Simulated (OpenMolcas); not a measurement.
Multiconfigurational calculation, with input and output: Cu⁷⁺

Cu⁷⁺. Computed at this level: state-averaged SS-CASPT2, IPEA shift 0.1, imaginary shift 0.25 hartree, closed shells 2s 2p 3s 3p correlated, active space 4 electrons in the shell 3d, basis ANO-L-VDZP, non-relativistic scalar Hamiltonian, spin-orbit coupling by RASSI with atomic mean-field integrals (OpenMolcas).

**Results in brief**

| quantity | value |
| --- | --- |
| outcome | converged; degenerate states are split by up to 329 cm⁻¹ |
| lowest level | 3d⁴ ⁵D₀ |
| first excited level | 3d⁴ ⁵D₁, 408 cm⁻¹ |
| energy of the lowest spin-free term | −1623.11508 hartree |
| energy of the lowest spin-orbit level | −1623.12559 hartree |
| CASPT2 correlation energy | −0.1976 hartree |
| largest spread among components of a term | 329.0 cm⁻¹ |
| lowest reference weight | 0.970 |
| hardware | 1 thread of Arm Neoverse V1, 24 GiB of memory available, shared host |
| wall time | 14 s |

**Remarks**

The components of ¹I, which symmetry makes degenerate, are split by 329 cm⁻¹ in CASPT2, and those of 5 more by over 50 cm⁻¹. This is an artefact; the levels of such states rest on averages and are uncertain by about as much. The run is of multi-state type; this report uses its single-state energies. To bear in mind: small basis contracted for the neutral atom, rough for a high charge; only configurations of the active space are included; levels of higher terms that fall inside the range are not drawn.

**Input file**
```
&GATEWAY
Coord
1

Cu 0.0 0.0 0.0
Basis=ANO-L-VDZP
Group=XYZ
NoMove
AngMom=0.0 0.0 0.0
AMFI
&SEWARD
&RASSCF
FileOrb=start.orb
Symmetry=1
Spin=5
nActEl=4 0 0
Inactive=3 6
Ras2=5 0
CIRoot=5 5 1
SDav=5
CIMx=300
Iter=120 100
PrWF=0.3
OrbListing=Nothing
MaxOrb=0
Atom
>>> COPY $Project.JobIph JOB001
&RASSCF
FileOrb=start.orb
Symmetry=1
Spin=3
nActEl=4 0 0
Inactive=3 6
Ras2=5 0
CIRoot=45 45 1
SDav=45
CIMx=300
Iter=120 100
PrWF=0.3
OrbListing=Nothing
MaxOrb=0
Atom
>>> COPY $Project.JobIph JOB002
&RASSCF
FileOrb=start.orb
Symmetry=1
Spin=1
nActEl=4 0 0
Inactive=3 6
Ras2=5 0
CIRoot=50 50 1
SDav=50
CIMx=300
Iter=120 100
PrWF=0.3
OrbListing=Nothing
MaxOrb=0
Atom
>>> COPY $Project.JobIph JOB003
&RASSI
NrOfJobIphs=3 5 45 50
1 2 3 4 5
1 2 3 4 5 6 7 8 9 10 11 12 13 14 15 16 17 18 19 20 21 22 23 24 25 26 27
28 29 30 31 32 33 34 35 36 37 38 39 40 41 42 43 44 45
1 2 3 4 5 6 7 8 9 10 11 12 13 14 15 16 17 18 19 20 21 22 23 24 25 26 27
28 29 30 31 32 33 34 35 36 37 38 39 40 41 42 43 44 45 46 47 48 49 50
IphNames
JOB001
JOB002
JOB003
EJob
SpinOrbit
DIPRint=1.0
SOCoupling=1000.0
Subsets=2
MEES
Property=10
'ANGMOM' 1 'ANGMOM' 2 'ANGMOM' 3 'MLTPL  1' 1 'MLTPL  1' 2 'MLTPL  1' 3
'AMFI' 1 'AMFI' 2 'AMFI' 3 'MLTPL  2' 6
SOProperty=3
'ANGMOM' 1 'ANGMOM' 2 'ANGMOM' 3
>>> COPY JOB001 $Project.JobIph
&CASPT2
Multistate=5 1 2 3 4 5
Frozen=1 0
IPEA=0.1
Imaginary=0.25
MaxIter=60
WThr=0.0 0.3 0.05
PrWF=0.5
NoMix
>>> COPY JOB002 $Project.JobIph
&CASPT2
Multistate=45 1 2 3 4 5 6 7 8 9 10 11 12 13 14 15 16 17 18 19 20 21 22
23 24 25 26 27 28 29 30 31 32 33 34 35 36 37 38 39 40 41 42 43 44 45
Frozen=1 0
IPEA=0.1
Imaginary=0.25
MaxIter=60
WThr=0.0 0.3 0.05
PrWF=0.5
NoMix
>>> COPY JOB003 $Project.JobIph
&CASPT2
Multistate=50 1 2 3 4 5 6 7 8 9 10 11 12 13 14 15 16 17 18 19 20 21 22
23 24 25 26 27 28 29 30 31 32 33 34 35 36 37 38 39 40 41 42 43 44 45 46
47 48 49 50
Frozen=1 0
IPEA=0.1
Imaginary=0.25
MaxIter=60
WThr=0.0 0.3 0.05
PrWF=0.5
NoMix
```

The file start.orb holds starting orbitals from an earlier step. A driver script formed the levels outside the program, from RASSI's spin-orbit matrix and the CASPT2 energies (for multi-state variants, the effective Hamiltonian), averaged over the components of each term or state. The log and the time are those of the CASPT2 step.

Launched with:
```bash
OMP_NUM_THREADS=1 MOLCAS_MEM=2252 MOLCAS_PROJECT=a pymolcas a.inp > a.log  # once for each step of the input, in one work folder
```

**Output (extracts)**
```
--- CASPT2 ---
Orbital specifications:
      -----------------------

      Symmetry species                           1   2
                                                ag  au
      Frozen orbitals                            1   0
      Inactive orbitals                          2   6
      Active orbitals                            5   0
      Secondary orbitals                         7  13
      Deleted orbitals                           0   0
      Number of basis functions                 15  19
Type of calculation                        MS-CASPT2
      Fock operator                              state-specific
      IPEA shift                                 0.10
      Real shift                                 0.00
      Imaginary shift                            0.25
      The input orbitals will be transformed to quasi-canonical
Reference energy:       -1622.9174638545
      E2 (Non-variational):      -0.1974695210
      Shift correction:          -0.0001530255
      E2 (Variational):          -0.1976225465
      Total energy:           -1623.1150864010
      Residual norm:              0.0000000315
      Reference weight:           0.97954
      Contributions to the CASPT2 correlation energy
      Active & Virtual Only:         -0.0153433890
      One Inactive Excited:          -0.0962689315
      Two Inactive Excited:          -0.0858572005
Reference energy:       -1622.9174638545
      E2 (Non-variational):      -0.1974722995
      Shift correction:          -0.0001530477
      E2 (Variational):          -0.1976253472
      Total energy:           -1623.1150892017
      Residual norm:              0.0000000314
      Reference weight:           0.97954
      Contributions to the CASPT2 correlation energy
      Active & Virtual Only:         -0.0153433855
      One Inactive Excited:          -0.0962718593
      Two Inactive Excited:          -0.0858570546
::    CASPT2 Root  1     Total energy:  -1623.11508640
::    CASPT2 Root  2     Total energy:  -1623.11508920
::    CASPT2 Root  3     Total energy:  -1623.11508447
::    CASPT2 Root  4     Total energy:  -1623.11508921
::    CASPT2 Root  5     Total energy:  -1623.11504897
::    MS-CASPT2 Root  1     Total energy:  -1623.11509469
::    MS-CASPT2 Root  2     Total energy:  -1623.11509070
::    MS-CASPT2 Root  3     Total energy:  -1623.11508725
::    MS-CASPT2 Root  4     Total energy:  -1623.11507800
::    MS-CASPT2 Root  5     Total energy:  -1623.11504762
--- CASPT2 ---
Orbital specifications:
      -----------------------

      Symmetry species                           1   2
                                                ag  au
      Frozen orbitals                            1   0
      Inactive orbitals                          2   6
      Active orbitals                            5   0
      Secondary orbitals                         7  13
      Deleted orbitals                           0   0
      Number of basis functions                 15  19
Type of calculation                        MS-CASPT2
      Fock operator                              state-specific
      IPEA shift                                 0.10
      Real shift                                 0.00
      Imaginary shift                            0.25
      The input orbitals will be transformed to quasi-canonical
Reference energy:       -1622.7541972249
      E2 (Non-variational):      -0.1952962517
      Shift correction:          -0.0001497150
      E2 (Variational):          -0.1954459667
      Total energy:           -1622.9496431916
      Residual norm:              0.0000006587
      Reference weight:           0.97982
      Contributions to the CASPT2 correlation energy
      Active & Virtual Only:         -0.0141184395
      One Inactive Excited:          -0.1024747859
      Two Inactive Excited:          -0.0787030264
Reference energy:       -1622.7541972249
      E2 (Non-variational):      -0.1952787001
      Shift correction:          -0.0001496040
      E2 (Variational):          -0.1954283042
      Total energy:           -1622.9496255291
      Residual norm:              0.0000006666
      Reference weight:           0.97983
      Contributions to the CASPT2 correlation energy
      Active & Virtual Only:         -0.0141231777
      One Inactive Excited:          -0.1024351892
      Two Inactive Excited:          -0.0787203333
::    CASPT2 Root  1     Total energy:  -1622.94964319
::    CASPT2 Root  2     Total energy:  -1622.94962553
::    CASPT2 Root  3     Total energy:  -1622.94960458
::    CASPT2 Root  4     Total energy:  -1622.94960957
::    CASPT2 Root  5     Total energy:  -1622.94945991
::    CASPT2 Root  6     Total energy:  -1622.94963934
::    CASPT2 Root  7     Total energy:  -1622.94961985
::    CASPT2 Root  8     Total energy:  -1622.94960639
::    CASPT2 Root  9     Total energy:  -1622.94960716
::    CASPT2 Root 10     Total energy:  -1622.94960968
::    CASPT2 Root 11     Total energy:  -1622.94962838
::    CASPT2 Root 12     Total energy:  -1622.95247568
::    CASPT2 Root 13     Total energy:  -1622.95247583
::    CASPT2 Root 14     Total energy:  -1622.95247686
::    CASPT2 Root 15     Total energy:  -1622.94228920
::    CASPT2 Root 16     Total energy:  -1622.94205439
::    CASPT2 Root 17     Total energy:  -1622.94178414
::    CASPT2 Root 18     Total energy:  -1622.94198030
::    CASPT2 Root 19     Total energy:  -1622.94207309
::    CASPT2 Root 20     Total energy:  -1622.94203586
::    CASPT2 Root 21     Total energy:  -1622.94206679
::    CASPT2 Root 22     Total energy:  -1622.91927066
::    CASPT2 Root 23     Total energy:  -1622.91947737
::    CASPT2 Root 24     Total energy:  -1622.91944698
::    CASPT2 Root 25     Total energy:  -1622.91940545
::    CASPT2 Root 26     Total energy:  -1622.91926417
::    CASPT2 Root 27     Total energy:  -1622.91934048
::    CASPT2 Root 28     Total energy:  -1622.91931572
::    CASPT2 Root 29     Total energy:  -1622.91937271
::    CASPT2 Root 30     Total energy:  -1622.91947676
--- CASPT2 ---
Orbital specifications:
      -----------------------

      Symmetry species                           1   2
                                                ag  au
      Frozen orbitals                            1   0
      Inactive orbitals                          2   6
      Active orbitals                            5   0
      Secondary orbitals                         7  13
      Deleted orbitals                           0   0
      Number of basis functions                 15  19
Type of calculation                        MS-CASPT2
      Fock operator                              state-specific
      IPEA shift                                 0.10
      Real shift                                 0.00
      Imaginary shift                            0.25
      The input orbitals will be transformed to quasi-canonical
Reference energy:       -1622.6727201279
      E2 (Non-variational):      -0.1930324317
      Shift correction:          -0.0001423901
      E2 (Variational):          -0.1931748218
      Total energy:           -1622.8658949497
      Residual norm:              0.0000004353
      Reference weight:           0.98036
      Contributions to the CASPT2 correlation energy
      Active & Virtual Only:         -0.0128685277
      One Inactive Excited:          -0.1064039264
      Two Inactive Excited:          -0.0737599776
Reference energy:       -1622.6727201279
      E2 (Non-variational):      -0.1932386059
      Shift correction:          -0.0001430529
      E2 (Variational):          -0.1933816588
      Total energy:           -1622.8661017867
      Residual norm:              0.0000004526
      Reference weight:           0.98031
      Contributions to the CASPT2 correlation energy
      Active & Virtual Only:         -0.0128824893
      One Inactive Excited:          -0.1064435568
      Two Inactive Excited:          -0.0739125598
::    CASPT2 Root  1     Total energy:  -1622.86589495
::    CASPT2 Root  2     Total energy:  -1622.86610179
::    CASPT2 Root  3     Total energy:  -1622.86583586
::    CASPT2 Root  4     Total energy:  -1622.86603522
::    CASPT2 Root  5     Total energy:  -1622.86614475
::    CASPT2 Root  6     Total energy:  -1622.86610850
::    CASPT2 Root  7     Total energy:  -1622.86636297
::    CASPT2 Root  8     Total energy:  -1622.86611991
::    CASPT2 Root  9     Total energy:  -1622.86599389
::    CASPT2 Root 10     Total energy:  -1622.86610631
::    CASPT2 Root 11     Total energy:  -1622.86671608
::    CASPT2 Root 12     Total energy:  -1622.86662050
::    CASPT2 Root 13     Total energy:  -1622.86733476
::    CASPT2 Root 14     Total energy:  -1622.87726058
::    CASPT2 Root 15     Total energy:  -1622.87682812
::    CASPT2 Root 16     Total energy:  -1622.87695825
::    CASPT2 Root 17     Total energy:  -1622.87711955
::    CASPT2 Root 18     Total energy:  -1622.87694122
::    CASPT2 Root 19     Total energy:  -1622.87690640
::    CASPT2 Root 20     Total energy:  -1622.87692452
::    CASPT2 Root 21     Total energy:  -1622.87701876
::    CASPT2 Root 22     Total energy:  -1622.87778091
::    CASPT2 Root 23     Total energy:  -1622.86201834
::    CASPT2 Root 24     Total energy:  -1622.81155558
::    CASPT2 Root 25     Total energy:  -1622.81146982
::    CASPT2 Root 26     Total energy:  -1622.81153353
::    CASPT2 Root 27     Total energy:  -1622.81153963
::    CASPT2 Root 28     Total energy:  -1622.81156597
::    CASPT2 Root 29     Total energy:  -1622.76853616
::    CASPT2 Root 30     Total energy:  -1622.76862994
```

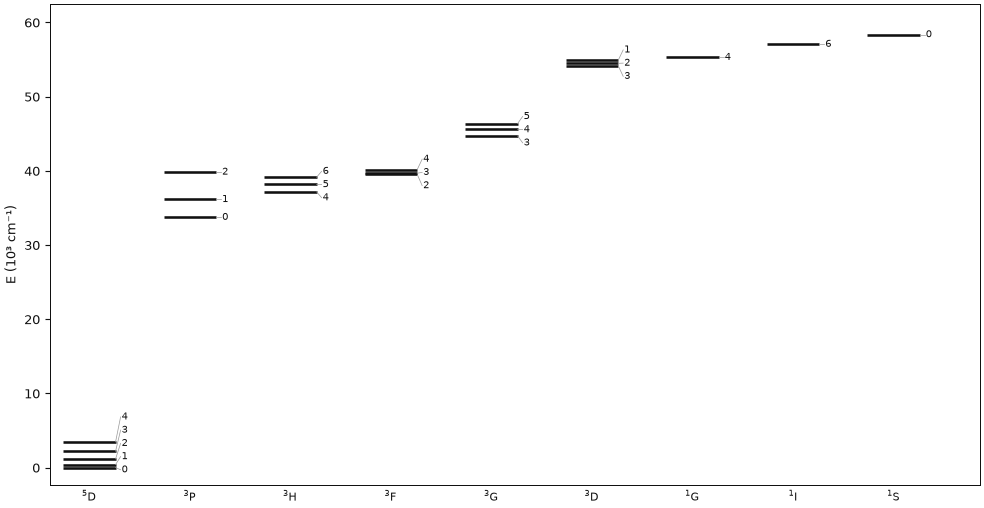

*Level diagram of Cu VIII (Cu⁷⁺).*

The lowest level is 3d⁴ ⁵D₀. The first excited level, 3d⁴ ⁵D₁, lies at 408 cm⁻¹. The ground term spreads over 3,460 cm⁻¹ in the order J = 0, 1, 2, 3, 4, a normal multiplet. All levels drawn have even parity, so no electric dipole line joins them. The leading LS term holds 96 % of a level on average. Spin-orbit coupling puts the ground level 2,310 cm⁻¹ below the lowest spin-free term.

| Configuration | Level | E (cm⁻¹) | Landé g |
| --- | --- | --- | --- |
| 3d⁴ | ⁵D₀ | 0 | – |
| 3d⁴ | ⁵D₁ | 408 | 1.501 |
| 3d⁴ | ⁵D₂ | 1,167 | 1.501 |
| 3d⁴ | ⁵D₃ | 2,206 | 1.500 |
| 3d⁴ | ⁵D₄ | 3,464 | 1.500 |
| 3d⁴ | ³P₀ | 33,730 | – |
| 3d⁴ | ³P₁ | 36,150 | 1.497 |
| 3d⁴ | ³H₄ | 37,160 | 0.831 |
| 3d⁴ | ³H₅ | 38,170 | 1.040 |
| 3d⁴ | ³H₆ | 39,140 | 1.166 |
| 3d⁴ | ³F₂ | 39,550 | 0.669 |
| 3d⁴ | ³F₃ | 39,680 | 1.050 |
| 3d⁴ | ³P₂ | 39,840 | 1.496 |
| 3d⁴ | ³F₄ | 40,140 | 1.208 |
| 3d⁴ | ³G₃ | 44,700 | 0.784 |
| 3d⁴ | ³G₄ | 45,580 | 1.059 |
| 3d⁴ | ³G₅ | 46,380 | 1.194 |
| 3d⁴ | ³D₃ | 54,180 | 1.332 |

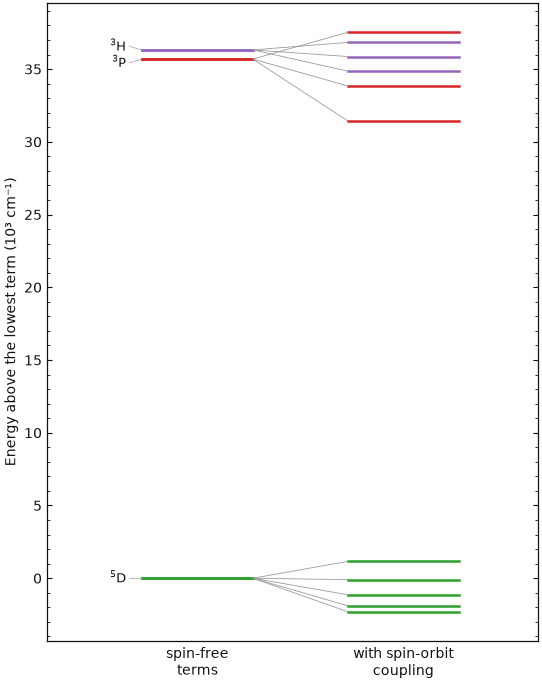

*Terms of Cu⁷⁺ without and with spin-orbit coupling; the J values are left off.*

⁵D (at 0) splits over 3,460 cm⁻¹ into J = 0, 1, 2, 3, 4 from the bottom up (normal); ³P (at 35,700 cm⁻¹) splits over 6,100 cm⁻¹ into J = 0, 1, 2 from the bottom up (normal); ³H (at 36,300 cm⁻¹) splits over 1,980 cm⁻¹ into J = 4, 5, 6 from the bottom up (normal). The ground level lies 2,310 cm⁻¹ below the lowest term.
